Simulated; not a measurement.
# AgBr: n-type power factor against doping

AgBr in the cubic space group Fm3̄m, with a = 5.740 Å, at 300 K. The bands were computed in the unnamed code with LDA on 16 × 16 × 16 k-points. Transport follows from them with one relaxation time τ for all states and with bands that stay as they are when carriers are added. The conduction bands were shifted up by 1.65 eV, to the HSE06 gap of 2.02 eV. The cell is the measured one.

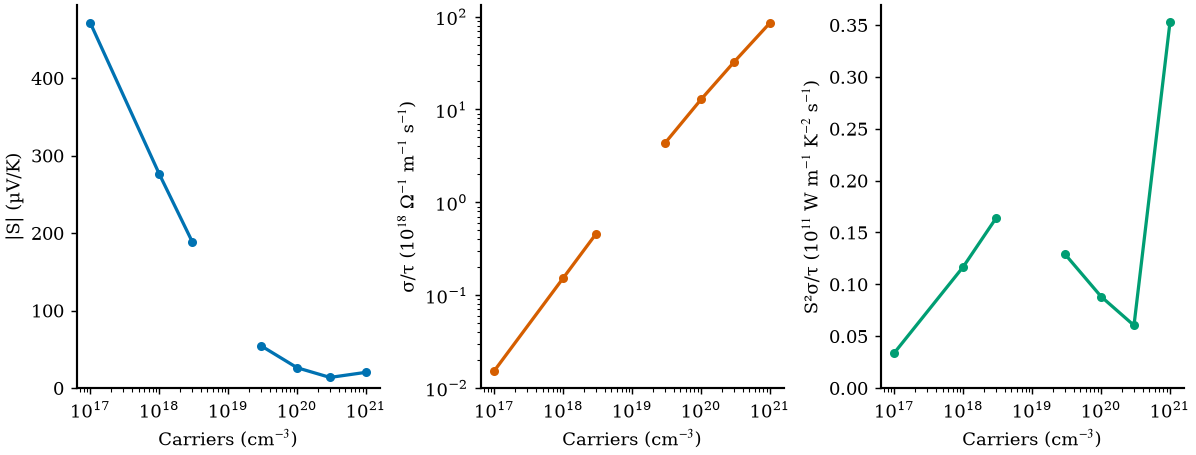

Here S²σ/τ still rises at 10²¹ cm⁻³, the heaviest doping shown, where |S| is 20 µV/K. To turn this into a power factor one needs τ, which these bands don't give: with τ = 10 fs it would be 3.5 µW cm⁻¹ K⁻². Dopants may not dissolve in such amounts. Points that the mesh of k-points doesn't resolve are missing. The runs have no spin–orbit coupling.

Measured cost of this study's runs, whether or not they are used above (unnamed code, LDA, AgBr, 2 atoms, cutoff 420 eV), all on 4 threads of Arm Neoverse N1, shared host:

| run | k-mesh | dense mesh | wall time |
| --- | --- | --- | --- |
| SCF | 6×6×6 | – | 1.2 s |
| SCF | 10×10×10 | – | 1.2 s |
| SCF, dense-mesh levels and bands, from a saved state | 10×10×10 | 16×16×16 | 3.2 s |
| SCF and states at listed k-points, from a saved state | 10×10×10 | – | 3 s |
